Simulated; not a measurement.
# Infrared spectrum of MgF₂ from first principles

Sellaite (MgF₂), tetragonal, space group P4₂/mnm (No. 136); a = 4.640 Å and c = 3.063 Å. Zone-centre modes computed with PBEsol by linear response, at the computed lattice constants. Each line is drawn with a width of 6 cm⁻¹, chosen for the plot; the lines are those of transverse modes, and the longitudinal ones of polar modes lie higher.

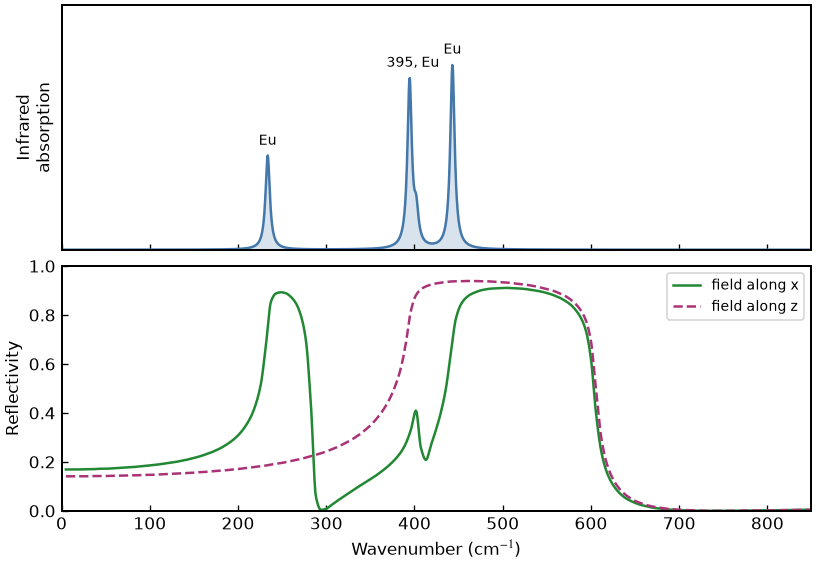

## Exercises

1. At which wavenumber is the strongest infrared line?
2. How many lines does the infrared spectrum show, counting those above 3 % of the strongest?

## Answers

1. 443.1 cm⁻¹.
2. Four, although there are 15 optical modes at the zone centre.

With the field along x more than 80 % of the light is reflected from about 235 to 270 cm⁻¹ and from about 450 to 585 cm⁻¹: reststrahlen bands. The reflectivity treats each mode as an oscillator whose damping is assumed to be 2 % of its frequency.

The run (DFPT phonons, PBEsol, MgF2, 6 atoms, k-mesh 8×8×8, cutoff 420 eV) took 82 s on 4 threads of Arm Neoverse V2, shared host.
